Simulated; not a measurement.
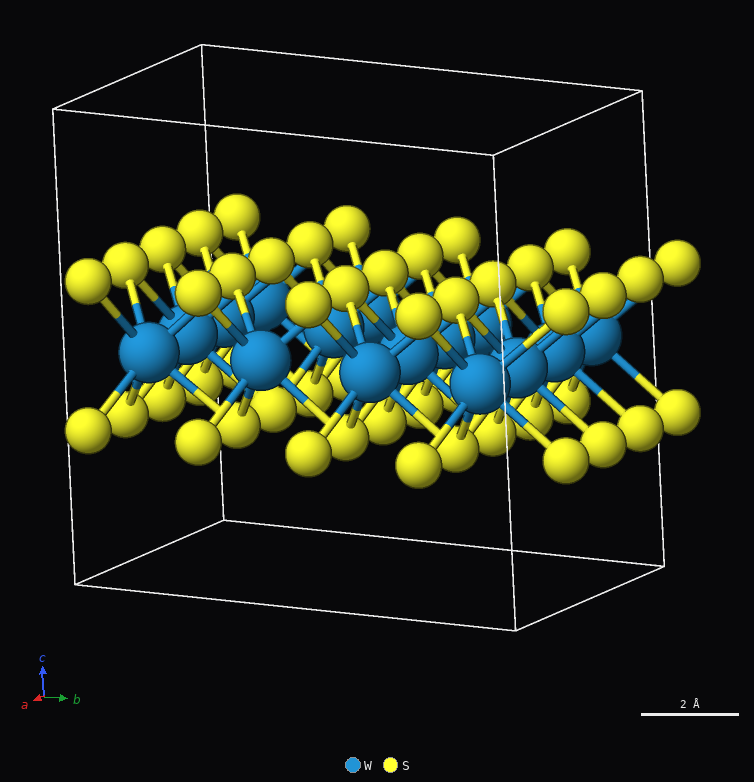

**Figure 1.** The input geometry (ball-and-stick view of the cell of the calculation, with the vacuum cut short, seen slightly off an axis; bonded neighbours outside the cell are drawn too). An atom can appear more than once, as a periodic image.

## Geometry relaxation, with input and output: W15S32 (part 1 of 4)

- system: W15S32 (defect cell, 47 atoms in the cell)
- method: DFT PBE, scalar-relativistic, plane waves, PAW, spin-polarised

The structure derives from a Materials Project entry.

**Log**
```
settings of this run that can trade accuracy for cost: output.eigenvalues: false. Do not mix this run's numbers with those of runs without the same settings; the input reference describes each key
Engine: dft, aarch64-unknown-linux-gnu
Pseudopotentials: kind: paw
Pseudopotential: W, paw, valence charge 14, recommended cutoff 420 eV (normal), W.paw
Pseudopotential: S, paw, valence charge 6, recommended cutoff 420 eV (normal), S.paw
Functional definition: PBE
  parameter kappa = 0.804
  parameter beta = 0.06672455060314922
  exchange = pbe_x(kappa = kappa, mu = beta*pi^2/3)
  correlation = pbe_c(beta = beta)
Crystal: 47 atoms, lattice volume = 2380.396 Å³
Basis set: ecut = 420 eV, 46563 PW (Γ), exchange–correlation on 180×180×240 points (8 copies of the dense FFT grid, shifted against one another)
Bands: 250, of which v1, the nominal top of the filled ones, is band 201 counted from 1 (200 counted from 0)
Symmetry: 1 space group operations
Space group: P1 (ITA 1), of the structure as read, at distance tolerance 1.3e-4 Å
Magnetic group: BNS 1.1 (UNI 1), of the structure as read, at distance tolerance 1.3e-4 Å
k-points: 1
Non-local potential: W, projectors of the file, l = 0: 3, l = 1: 2, l = 2: 2, l = 3: 1
Non-local potential: S, projectors of the file, l = 0: 2, l = 1: 2, l = 2: 2
PAW form: soft (Blöchl's): semilocal exchange-correlation on the pseudo side does not see the compensation charge
PAW one-centre angular grid: W, 590 points (default); XC on 64 Gauss nodes
PAW one-centre angular grid: S, 110 points (default); XC on 64 Gauss nodes
Initial density: superposition of atomic densities (neutral atoms: chi_scale 0, normalization atom)
Starting moments: Σ|m| = 3 μB on 6 of 47 sites
Initial wavefunctions: pseudopotential atomic-orbital guess
Functional: x = pbe(κ = 0.804, μ = 0.2195149727645171), c = pbe(β = 0.06672455060314922)
SCF iter   1: F=—  HF=-184674.791642 eV  |F-HF|=—  |Δ(HF+E_count)|=         —  Δρ=1.43e-2 (↑1.36e-2 ↓1.43e-2)  dr2=2.07e1  dr2_m=1.10e-1  M=2.795 μB ∫|m|=2.882 μB  β_m=0.30  ethr=3.10e-3  ⟨swp⟩=7.0  Hψ=2210  notcnv=0  defer=4
Mixer restart at iter 1: flushing history
preconditioner: auto → Resta (q_TF=auto, 2.028 Å⁻¹)  ε∞=3.2  [insulator: Δε(μ)=0.084 eV  Ē_g=8.550 eV  σ=0.050 eV  W_gap=0.57  n_scr=330 (ndim 8)  ℏωp=12.8 eV  f_vac=0.599  D(μ)=30.95/eV (n_scr^D=148)  ε∞_Penn≈3.2  vacuum switching on, ρ_ref=5.3e-3 e/Å³]
spin=Collinear: Resta preconditioning applied to the charge; magnetization (m = ρ↑ − ρ↓) channel mixes plain (no charge-response kernel on spin).
SCF iter   2: F=—  HF=-184671.855325 eV  |F-HF|=—  |Δ(HF+E_count)|=    2.94e0  Δρ=8.90e-3 (↑8.34e-3 ↓8.90e-3)  dr2=7.43e0  dr2_m=6.00e-2  M=2.655 μB ∫|m|=2.755 μB  β_m=0.47  ethr=3.10e-3  ⟨swp⟩=3.0  Hψ=873  notcnv=0  defer=80
preconditioner: auto → LDOS  [metal: Δε(μ)=0.060 eV  Ē_g=8.363 eV  σ=0.050 eV  W_gap=0.49  n_scr=330 (ndim 8)  ℏωp=12.8 eV  f_vac=0.598  D(μ)=33.68/eV (n_scr^D=168)]
spin=Collinear: LDOS preconditioning applied to the charge; magnetization (m = ρ↑ − ρ↓) channel mixes plain (no charge-response kernel on spin).
SCF iter   3: F=—  HF=-184671.319848 eV  |F-HF|=—  |Δ(HF+E_count)|=   5.35e-1  Δρ=3.24e-3 (↑3.05e-3 ↓3.24e-3)  dr2=1.02e0  dr2_m=1.88e-2  M=1.883 μB ∫|m|=2.083 μB  β_m=0.50  ethr=1.85e-3  ⟨swp⟩=3.0  Hψ=758  notcnv=0  defer=80
SCF iter   4: F=—  HF=-184671.486696 eV  |F-HF|=—  |Δ(HF+E_count)|=   1.67e-1  Δρ=2.03e-3 (↑1.84e-3 ↓2.03e-3)  dr2=7.01e-1  dr2_m=1.73e-2  M=1.462 μB ∫|m|=1.745 μB  β_m=0.47  ethr=2.54e-4  ⟨swp⟩=3.5  Hψ=792  notcnv=0  defer=80
SCF iter   5: F=—  HF=-184671.474956 eV  |F-HF|=—  |Δ(HF+E_count)|=   1.17e-2  Δρ=1.36e-3 (↑1.06e-3 ↓1.36e-3)  dr2=1.54e-1  dr2_m=1.68e-2  M=1.119 μB ∫|m|=1.436 μB  β_m=0.48  ethr=1.74e-4  ⟨swp⟩=3.5  Hψ=738  notcnv=0  defer=79
SCF iter   6: F=—  HF=-184671.572808 eV  |F-HF|=—  |Δ(HF+E_count)|=         —  Δρ=2.17e-3 (↑1.71e-3 ↓2.17e-3)  dr2=1.92e-1  dr2_m=6.37e-2  M=0.108 μB ∫|m|=0.508 μB  β_m=0.48  ethr=3.83e-5  ⟨swp⟩=2.0  Hψ=744  notcnv=0  defer=79
SCF iter   7: F=—  HF=-184671.571069 eV  |F-HF|=—  |Δ(HF+E_count)|=   1.74e-3  Δρ=1.28e-3 (↑1.02e-3 ↓1.28e-3)  dr2=5.92e-2  dr2_m=2.16e-2  M=0.049 μB ∫|m|=0.351 μB  β_m=0.68  ethr=3.83e-5  ⟨swp⟩=2.0  Hψ=749  notcnv=0  defer=79
SCF iter   8: F=—  HF=-184671.632619 eV  |F-HF|=—  |Δ(HF+E_count)|=   6.16e-2  Δρ=1.19e-3 (↑1.19e-3 ↓1.18e-3)  dr2=5.10e-1  dr2_m=3.48e-3  M=0.008 μB ∫|m|=0.208 μB  β_m=0.68  ethr=1.47e-5  ⟨swp⟩=3.5  Hψ=943  notcnv=0  defer=78
SCF iter   9: F=—  HF=-184671.582610 eV  |F-HF|=—  |Δ(HF+E_count)|=   5.00e-2  Δρ=4.60e-4 (↑4.60e-4 ↓4.11e-4)  dr2=5.73e-2  dr2_m=5.59e-4  M=0.003 μB ∫|m|=0.172 μB  β_m=0.52  ethr=1.47e-5  ⟨swp⟩=3.5  Hψ=815  notcnv=0  defer=78
SCF iter  10: F=—  HF=-184671.577368 eV  |F-HF|=—  |Δ(HF+E_count)|=   5.24e-3  Δρ=2.05e-4 (↑1.83e-4 ↓2.05e-4)  dr2=6.68e-3  dr2_m=5.34e-4  M=0.004 μB ∫|m|=0.201 μB  β_m=0.44  ethr=1.43e-5  ⟨swp⟩=2.5  Hψ=691  notcnv=0  defer=78
SCF iter  11: F=—  HF=-184671.577212 eV  |F-HF|=—  |Δ(HF+E_count)|=   1.56e-4  Δρ=1.97e-4 (↑1.91e-4 ↓1.97e-4)  dr2=9.99e-4  dr2_m=7.49e-4  M=0.002 μB ∫|m|=0.227 μB  β_m=0.46  ethr=1.66e-6  ⟨swp⟩=2.0  Hψ=730  notcnv=0  defer=78
SCF iter  12: F=—  HF=-184671.577972 eV  |F-HF|=—  |Δ(HF+E_count)|=   7.60e-4  Δρ=2.42e-4 (↑2.42e-4 ↓2.42e-4)  dr2=1.02e-3  dr2_m=1.23e-3  M=0.002 μB ∫|m|=0.275 μB  β_m=0.46  ethr=2.48e-7  ⟨swp⟩=2.0  Hψ=783  notcnv=0  defer=78
SCF iter  13: F=—  HF=-184671.579248 eV  |F-HF|=—  |Δ(HF+E_count)|=   1.28e-3  Δρ=3.18e-4 (↑3.15e-4 ↓3.18e-4)  dr2=6.19e-4  dr2_m=2.15e-3  M=0.001 μB ∫|m|=0.354 μB  β_m=0.73  ethr=2.48e-7  ⟨swp⟩=2.0  Hψ=730  notcnv=0  defer=78
SCF iter  14: F=—  HF=-184671.580815 eV  |F-HF|=—  |Δ(HF+E_count)|=   1.57e-3  Δρ=3.87e-4 (↑3.81e-4 ↓3.87e-4)  dr2=5.21e-4  dr2_m=3.18e-3  M=0.001 μB ∫|m|=0.453 μB  β_m=0.87  ethr=1.54e-7  ⟨swp⟩=3.0  Hψ=775  notcnv=0  defer=78
SCF iter  15: F=—  HF=-184671.580172 eV  |F-HF|=—  |Δ(HF+E_count)|=   6.43e-4  Δρ=3.63e-4 (↑3.60e-4 ↓3.63e-4)  dr2=1.69e-3  dr2_m=2.75e-3  M=0.001 μB ∫|m|=0.399 μB  β_m=0.25  ethr=1.30e-7  ⟨swp⟩=2.0  Hψ=730  notcnv=0  defer=78
SCF iter  16: F=—  HF=-184671.581230 eV  |F-HF|=—  |Δ(HF+E_count)|=   1.06e-3  Δρ=3.88e-4 (↑3.83e-4 ↓3.88e-4)  dr2=7.54e-4  dr2_m=3.20e-3  M=0.001 μB ∫|m|=0.489 μB  β_m=0.35  ethr=1.30e-7  ⟨swp⟩=3.0  Hψ=776  notcnv=0  defer=78
SCF iter  17: F=-184671.583314 eV  HF=-184671.584886 eV  |F-HF|=1.57e-3  |Δ(HF+E_count)|=   3.66e-3  Δρ=4.23e-4 (↑4.22e-4 ↓4.23e-4)  dr2=1.41e-3  dr2_m=3.77e-3  M=0.000 μB ∫|m|=0.717 μB  β_m=0.49  ethr=1.30e-7  ⟨swp⟩=3.5  Hψ=1053  notcnv=0  defer=78
SCF iter  18: F=-184671.588299 eV  HF=-184671.589396 eV  |F-HF|=1.10e-3  |Δ(HF+E_count)|=   4.51e-3  Δρ=3.22e-4 (↑3.16e-4 ↓3.22e-4)  dr2=1.59e-3  dr2_m=2.06e-3  M=-0.000 μB ∫|m|=1.043 μB  β_m=0.62  ethr=1.30e-7  ⟨swp⟩=4.0  Hψ=1393  notcnv=0  defer=78
SCF iter  19: F=-184671.590988 eV  HF=-184671.593045 eV  |F-HF|=2.06e-3  |Δ(HF+E_count)|=   3.65e-3  Δρ=3.43e-4 (↑3.43e-4 ↓3.36e-4)  dr2=1.34e-3  dr2_m=2.35e-3  M=-0.000 μB ∫|m|=1.509 μB  β_m=0.73  ethr=1.30e-7  ⟨swp⟩=5.0  Hψ=1424  notcnv=0  defer=78
SCF iter  20: F=-184671.587057 eV  HF=-184671.591912 eV  |F-HF|=4.86e-3  |Δ(HF+E_count)|=   1.13e-3  Δρ=2.64e-4 (↑2.64e-4 ↓2.58e-4)  dr2=5.02e-3  dr2_m=1.26e-3  M=-0.000 μB ∫|m|=1.205 μB  β_m=0.73  ethr=1.30e-7  ⟨swp⟩=4.5  Hψ=1443  notcnv=0  defer=78  recentre
SCF iter  21: F=-184671.588794 eV  HF=-184671.592791 eV  |F-HF|=4.00e-3  |Δ(HF+E_count)|=   8.78e-4  Δρ=1.56e-4 (↑1.50e-4 ↓1.56e-4)  dr2=4.25e-3  dr2_m=3.10e-4  M=-0.000 μB ∫|m|=1.368 μB  β_m=0.73  ethr=1.30e-7  ⟨swp⟩=4.0  Hψ=1118  notcnv=0  defer=78  recentre
SCF iter  22: F=-184671.587099 eV  HF=-184671.593274 eV  |F-HF|=6.18e-3  |Δ(HF+E_count)|=   4.84e-4  Δρ=1.53e-4 (↑1.52e-4 ↓1.53e-4)  dr2=6.47e-3  dr2_m=2.31e-4  M=-0.000 μB ∫|m|=1.420 μB  β_m=0.23  ethr=1.30e-7  ⟨swp⟩=3.0  Hψ=1042  notcnv=0  defer=78  recentre
SCF iter  23: F=-184671.591991 eV  HF=-184671.592739 eV  |F-HF|=7.49e-4  |Δ(HF+E_count)|=   5.35e-4  Δρ=2.53e-4 (↑2.53e-4 ↓2.47e-4)  dr2=4.51e-4  dr2_m=1.28e-3  M=-0.000 μB ∫|m|=1.475 μB  β_m=0.72  ethr=1.30e-7  ⟨swp⟩=4.0  Hψ=1036  notcnv=0  defer=78
SCF iter  24: F=-184671.582856 eV  HF=-184671.593948 eV  |F-HF|=1.11e-2  |Δ(HF+E_count)|=   1.21e-3  Δρ=1.42e-4 (↑1.39e-4 ↓1.42e-4)  dr2=1.15e-2  dr2_m=2.19e-5  M=-0.000 μB ∫|m|=1.485 μB  β_m=0.72  ethr=1.12e-7  ⟨swp⟩=4.0  Hψ=1116  notcnv=0  defer=78  recentre
SCF iter  25: F=-184671.580463 eV  HF=-184671.594254 eV  |F-HF|=1.38e-2  |Δ(HF+E_count)|=   3.06e-4  Δρ=1.79e-4 (↑1.79e-4 ↓1.78e-4)  dr2=1.44e-2  dr2_m=1.25e-4  M=-0.000 μB ∫|m|=1.447 μB  β_m=0.72  ethr=1.12e-7  ⟨swp⟩=3.0  Hψ=1106  notcnv=0  defer=80  recentre
SCF iter  26: F=-184671.565355 eV  HF=-184671.595830 eV  |F-HF|=3.05e-2  |Δ(HF+E_count)|=   1.58e-3  Δρ=2.53e-4 (↑2.47e-4 ↓2.53e-4)  dr2=3.16e-2  dr2_m=2.38e-4  M=-0.000 μB ∫|m|=1.445 μB  β_m=0.24  ethr=1.12e-7  ⟨swp⟩=3.0  Hψ=1166  notcnv=0  defer=81  recentre
SCF iter  27: F=-184671.590596 eV  HF=-184671.592958 eV  |F-HF|=2.36e-3  |Δ(HF+E_count)|=   2.87e-3  Δρ=1.89e-4 (↑1.89e-4 ↓1.87e-4)  dr2=2.32e-3  dr2_m=6.63e-4  M=-0.000 μB ∫|m|=1.474 μB  β_m=0.14  ethr=1.12e-7  ⟨swp⟩=3.0  Hψ=1126  notcnv=0  defer=78  recentre
SCF iter  28: F=-184671.591530 eV  HF=-184671.592733 eV  |F-HF|=1.20e-3  |Δ(HF+E_count)|=   2.25e-4  Δρ=2.16e-4 (↑2.16e-4 ↓2.11e-4)  dr2=1.03e-3  dr2_m=9.18e-4  M=-0.000 μB ∫|m|=1.475 μB  β_m=0.06  ethr=1.12e-7  ⟨swp⟩=3.0  Hψ=772  notcnv=0  defer=78
SCF iter  29: F=-184671.592333 eV  HF=-184671.592711 eV  |F-HF|=3.78e-4  |Δ(HF+E_count)|=   2.25e-5  Δρ=1.93e-4 (↑1.93e-4 ↓1.88e-4)  dr2=2.28e-4  dr2_m=7.45e-4  M=-0.000 μB ∫|m|=1.473 μB  β_m=0.11  ethr=1.12e-7  ⟨swp⟩=2.0  Hψ=730  notcnv=0  defer=78
SCF iter  30: F=-184671.592679 eV  HF=-184671.592741 eV  |F-HF|=6.23e-5  |Δ(HF+E_count)|=   3.06e-5  Δρ=1.02e-4 (↑1.02e-4 ↓9.98e-5)  dr2=4.73e-5  dr2_m=2.13e-4  M=-0.000 μB ∫|m|=1.470 μB  ethr=1.55e-8  ⟨swp⟩=3.0  Hψ=2192  notcnv=0
Mixer restart at iter 30: flushing history
iteration 30: the SCF's residuals had fallen too slowly under its mixing. It goes on by minimising its free energy, and can end on another state than longer mixing would; under `scf.algorithm: density_mixing` no SCF does so, but by `scf.convergence.dm_fallback`
SCF iter  31: F=—  HF=-184671.592827 eV  |F-HF|=—  |Δ(HF+E_count)|=   8.61e-5  Δρ=2.35e-5 (↑2.35e-5 ↓2.33e-5)  dr2=5.21e-5  dr2_m=7.93e-6  M=-0.000 μB ∫|m|=1.485 μB  ethr=1.18e-8  ⟨swp⟩=2.0  Hψ=2589  notcnv=0
SCF iter  32: F=—  HF=-184671.592864 eV  |F-HF|=—  |Δ(HF+E_count)|=   3.69e-5  Δρ=7.48e-6 (↑5.61e-6 ↓7.48e-6)  dr2=8.44e-6  dr2_m=3.09e-7  M=-0.000 μB ∫|m|=1.501 μB  ethr=1.18e-8  ⟨swp⟩=2.0  Hψ=1552  notcnv=0
SCF iter  33: F=-184671.592861 eV  HF=-184671.592864 eV  |F-HF|=3.10e-6  |Δ(HF+E_count)|=   6.06e-7  Δρ=3.88e-6 (↑2.60e-6 ↓3.88e-6)  dr2=3.39e-6  dr2_m=9.22e-8  M=-0.000 μB ∫|m|=1.502 μB  ethr=2.10e-9  ⟨swp⟩=1.0  Hψ=1233  notcnv=0
SCF iter  34: F=-184671.592861 eV  HF=-184671.592864 eV  |F-HF|=3.10e-6  |Δ(HF+E_count)|=  3.49e-10  Δρ=3.88e-6 (↑2.60e-6 ↓3.88e-6)  dr2=3.39e-6  dr2_m=9.22e-8  M=-0.000 μB ∫|m|=1.502 μB  ethr=8.43e-10  ⟨swp⟩=1.0  Hψ=1238  notcnv=0
at 3 of the mixer's solves, the last at iteration 18, it left a direction of its history that read negative out of its fit and stepped the other way along it
WARN: the starting moments were not kept: 3 of 6 ended reversed and 3 kept their direction, counting a site from 0.1 of the cell's largest site moment. The largest reversed, site 33 (counted from 0, in the order of the report's site_moments_mub), started with +0.5 μB and closes at -1.6e-1 μB in its sphere. The net magnetisation is 1.4e-5 μB in size, at most 0.1 of the 3 μB that the starting moments add up to as vectors. The SCF closed on another magnetic arrangement than the starting moments describe; that does not show which of the two is lower. To try another start: change the starting moments (crystal.atoms[].spin, magnetization.per_species, magnetization.initial_magnetization, or on a non-collinear deck that types none of these the spinor_matrix: blocks that start its atoms; where the total moment is fixed, keep their sum and leave initial_magnetization as it is; typed ones take the place of any that the run laid by itself, positive ones on a crystal's lanthanoids without a Hubbard term where scf.initial_density.shell_occupations: [] is typed); see also scf.mixing.spin_hold.
SCF 1 converged in 34 iterations: F = -184671.592861 eV  dr2 = 3.39e-6
  greatest PAW one-centre occupation: 1.000 electrons in one spin orbital (limit 2), on the W atom at site 13 (counted from 0), in its partial waves of l = 0
relax step   1: F+E_penalty+E_count = -184671.59286059 eV  Δ(F+E_penalty+E_count) = +0.000e0 eV  max|allowed force component| = 1.820e0 eV/Å  Δτ_max = 0.0000 Å  (34 SCF iters, dr2 threshold 6.25e-5 eV, accepted)
Initial density: handed on by an earlier stage of this run
Starting moments: Σ|m| = 3 μB on 6 of 47 sites; this step starts from the density that it was given
Initial wavefunctions: those handed on with the density
iter 1 solved again at ethr=1.79e-4 eV; its pass at ethr=3.10e-3 eV (dr2=7.21e-1 eV) is discarded
```

The run behind this (47 atoms in its input) took 8 min on 4 threads of Arm Neoverse V2, with a peak memory of 3.9 GiB. Launch command: `dft run input.yaml --threads 4 --pin off --max-ram 10240MiB --backend cpu --events-out ev --progress --plain --runs-dir out`. The host was shared with other jobs. The program was a development build.
